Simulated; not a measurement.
K2LiTlCl6. A set of calculations on one system.

Space group Fm-3m. The cell comes from a database of computed structures, not from a measurement.

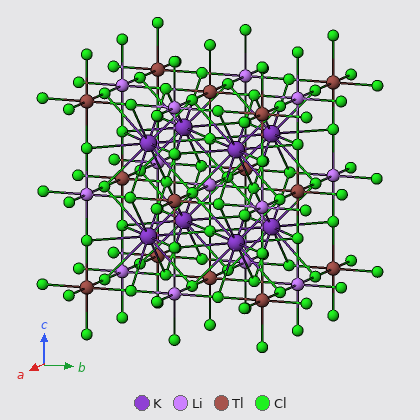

The conventional cell.

```cif
data_structure
_symmetry_space_group_name_H-M 'P 1'
_symmetry_Int_Tables_number 1
_cell_length_a 10.3610
_cell_length_b 10.3610
_cell_length_c 10.3610
_cell_angle_alpha 90.000
_cell_angle_beta 90.000
_cell_angle_gamma 90.000
_cell_volume 1112.25
loop_
_atom_site_label
_atom_site_type_symbol
_atom_site_fract_x
_atom_site_fract_y
_atom_site_fract_z
_atom_site_occupancy
K1 K 0.75000 0.25000 0.25000 1
K2 K 0.25000 0.75000 0.25000 1
K3 K 0.25000 0.25000 0.75000 1
K4 K 0.75000 0.75000 0.75000 1
K5 K 0.25000 0.25000 0.25000 1
K6 K 0.75000 0.75000 0.25000 1
K7 K 0.75000 0.25000 0.75000 1
K8 K 0.25000 0.75000 0.75000 1
Li1 Li 0.50000 0.00000 0.00000 1
Li2 Li 0.00000 0.50000 0.00000 1
Li3 Li 0.00000 0.00000 0.50000 1
Li4 Li 0.50000 0.50000 0.50000 1
Tl1 Tl 0.00000 0.00000 0.00000 1
Tl2 Tl 0.50000 0.50000 0.00000 1
Tl3 Tl 0.50000 0.00000 0.50000 1
Tl4 Tl 0.00000 0.50000 0.50000 1
Cl1 Cl 0.25216 0.00000 0.00000 1
Cl2 Cl 0.75216 0.50000 0.00000 1
Cl3 Cl 0.75216 0.00000 0.50000 1
Cl4 Cl 0.25216 0.50000 0.50000 1
Cl5 Cl 0.00000 0.00000 0.25216 1
Cl6 Cl 0.50000 0.50000 0.25216 1
Cl7 Cl 0.50000 0.00000 0.75216 1
Cl8 Cl 0.00000 0.50000 0.75216 1
Cl9 Cl 0.74784 0.00000 0.00000 1
Cl10 Cl 0.24784 0.50000 0.00000 1
Cl11 Cl 0.24784 0.00000 0.50000 1
Cl12 Cl 0.74784 0.50000 0.50000 1
Cl13 Cl 0.00000 0.25216 0.00000 1
Cl14 Cl 0.50000 0.75216 0.00000 1
Cl15 Cl 0.50000 0.25216 0.50000 1
Cl16 Cl 0.00000 0.75216 0.50000 1
Cl17 Cl 0.50000 0.24784 0.00000 1
Cl18 Cl 0.00000 0.74784 0.00000 1
Cl19 Cl 0.00000 0.24784 0.50000 1
Cl20 Cl 0.50000 0.74784 0.50000 1
Cl21 Cl 0.50000 0.00000 0.24784 1
Cl22 Cl 0.00000 0.50000 0.24784 1
Cl23 Cl 0.00000 0.00000 0.74784 1
Cl24 Cl 0.50000 0.50000 0.74784 1
```

These are results of an electronic-structure code, DFT r2SCAN, scalar-relativistic, plane waves, PAW, not measurements.

Core electrons are frozen (PAW), so the maps are meaningful between the atoms, not at the nuclei.

### 1. Bonding charge

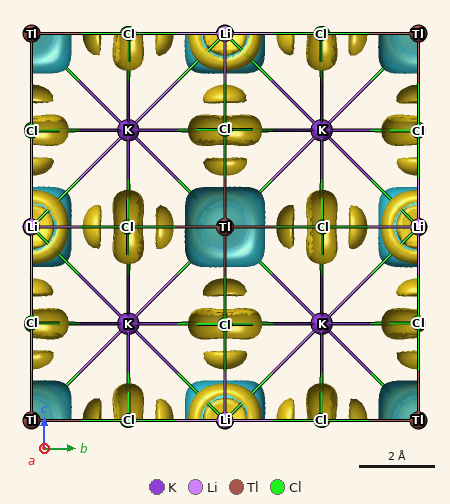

Density of the crystal less the sum of free-atom densities: yellow surfaces at +0.04 and cyan ones at −0.04 e/Å³, in the conventional cell seen along the a axis (the regions close to the nuclei are left out). Cores are masked to 1.0 Å (K), 0.8 Å (Li), 0.9 Å (Tl) and 0.7 Å (Cl).

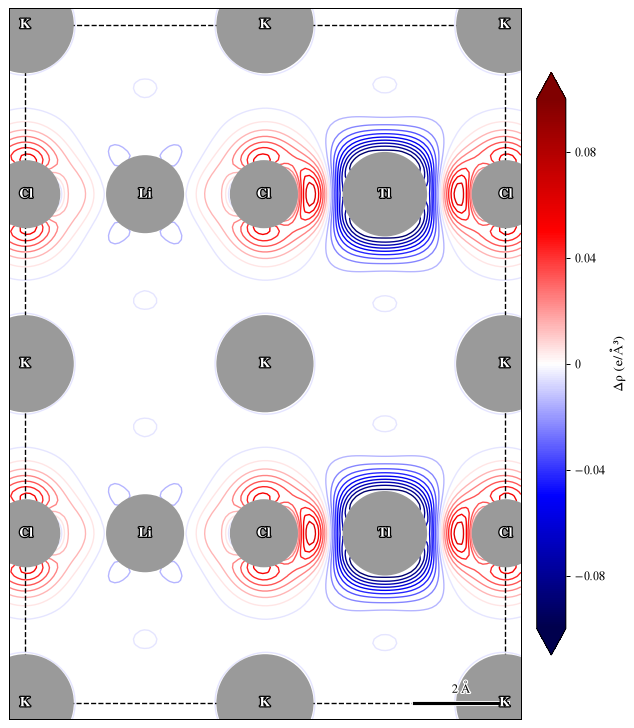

The same field as a map on the (101) plane of the conventional cell, with grey discs over the atomic cores.

Question: What does the deformation density say about the bonding?

Answer: Cl–Li (2.57 Å): Δρ is +0.014 e/Å³ at the midpoint, so little or no bond charge builds up halfway.
Cl–Tl (2.61 Å): Δρ is +0.03 e/Å³ at the midpoint.
Over the whole cell, outside the masked cores, the largest gain, 0.07 e/Å³, lies 1.1 Å from a chlorine nucleus and 1.6 Å from a thallium one, and the largest loss lies at the edge of the masked core of Tl.
The rearranged charge, half the integral of |Δρ|, is about 0.19 e an atom.
Bader charges: K +0.91, Li +0.92, Tl +1.41 and Cl −0.69 e.

### 2. Doping

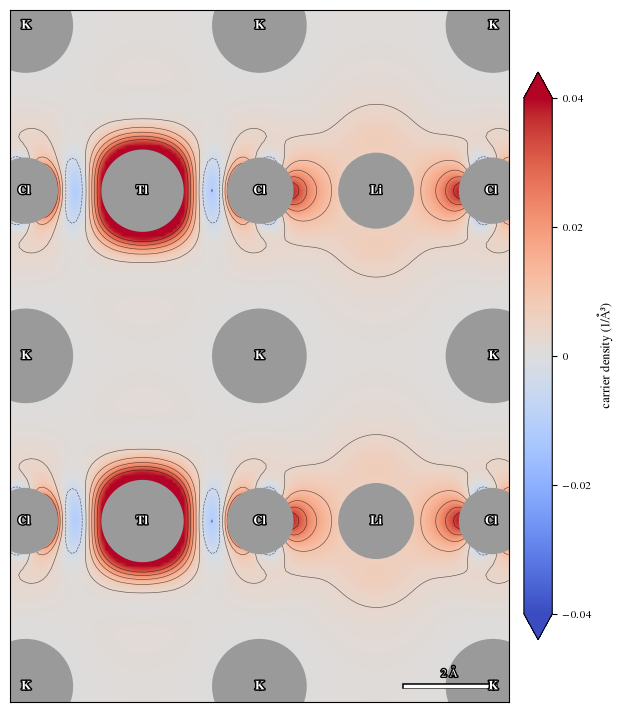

*Where the extra electron sits when 0.25 electron is added to the 10-atom cell of the calculation (uniform compensating background, atoms fixed); the change of density for each carrier, counted positive where the carrier is: a map on the (011) plane of the conventional cell, with grey discs over the atomic cores. Cores are masked to 1.0 Å (K), 0.8 Å (Li), 0.9 Å (Tl) and 0.7 Å (Cl).*

Question: Describe the change of density.

Answer: Summed over atomic cells sized by the Bader volumes, the added electron divides as Cl about 75 %, Tl about 20 %, K little and Li little; the most favoured element is Tl, which fills less than 10 % of the volume. Over the whole cell, outside the cores, it is densest at the edge of the masked core of Tl. Screening moves a further 0.1 e the other way for each carrier. These are shares of the net change, screening included; the states that take the carrier can be more concentrated.

### 3. Change of volume

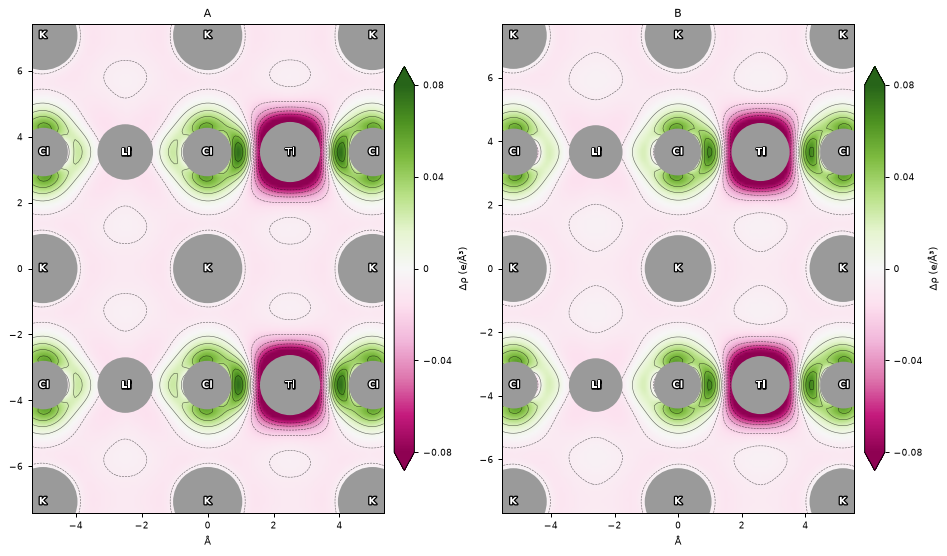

K2LiTlCl6: deformation density on the (101) plane of the conventional cell at two volumes, with the same fractional coordinates and one colour scale. Grey discs cover the cores. Panel A has 90 % of the volume of panel B.

Question: What changes between the database cell and the scaled one?

Answer: From B to A, Cl–Li goes from 2.57 to 2.48 Å, and Δρ at its midpoint from +0.014 to +0.019 e/Å³.
- From B to A, Cl–Tl goes from 2.61 to 2.52 Å, and Δρ at its midpoint stays at +0.03 e/Å³.
- The pressure is −1.2 GPa in B and 2.4 GPa in A.
- Bader charges in B: K +0.91, Li +0.92, Tl +1.41 and Cl −0.69 e; in A: K +0.90, Li +0.91, Tl +1.44 and Cl −0.69 e.
- The rearranged charge is 0.19 e an atom in B and 0.19 e in A.
- The scaled cell isn't relaxed: forces reach 0.4 eV/Å.

### 4. Taking out a sublattice

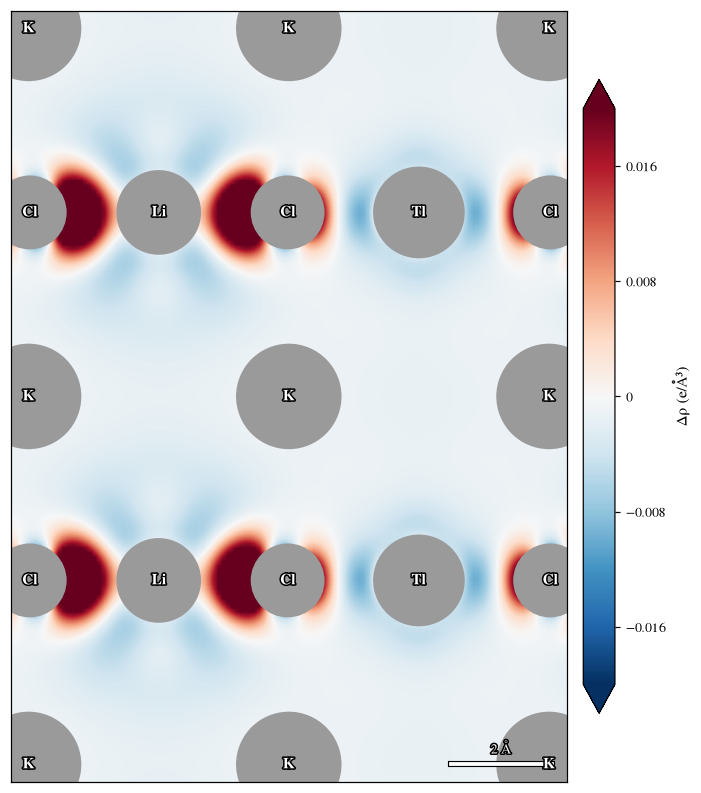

*Density of the crystal less the densities of its Li sublattice and of the rest (K, Tl and Cl), each computed alone with the atoms in place (the rest with spin, the Li sublattice without): a map on the (110) plane of the conventional cell, with grey discs over the atomic cores. Cores are masked to 1.0 Å (K), 0.8 Å (Li), 0.9 Å (Tl) and 0.7 Å (Cl).*

Question: Which way does charge flow, and where does it go?

Answer: Over the whole cell, outside the masked cores, the largest gain lies at the edge of the masked core of Cl, and the largest loss, 0.009 e/Å³, lies 1.2 Å from a thallium nucleus and 1.5 Å from a chlorine one.
- About 0.4 e is rearranged for each Li atom.
- By Bader's partition Li carries +0.92 e, so it gives electrons to the rest.

Question: What is E(crystal) − E(Li sublattice) − E(rest) for each Li atom?

Answer: E(crystal) − E(Li sublattice) − E(rest) is −6.7 eV for each Li atom (negative: bound). The references are the frozen sublattices, not the elements, so this isn't a formation energy. A moment in a sublattice run without spin would make it less negative.

### 5. Putting it together

The two pressures give a mean stiffness −ΔP/Δln V of about 34 GPa over this range, with the atoms held at their fractional positions.

Timing: 5 timed runs behind this took 5.2 s to 2.1 min of wall time each (median 52 s), on 2 threads of Arm Neoverse N1. Launch command: `dft run input.yaml --threads 2 --pin off --max-ram 4096MiB --backend cpu --events-out ev --progress --plain --runs-dir out`. The hosts were shared with other jobs. The program was a development build.
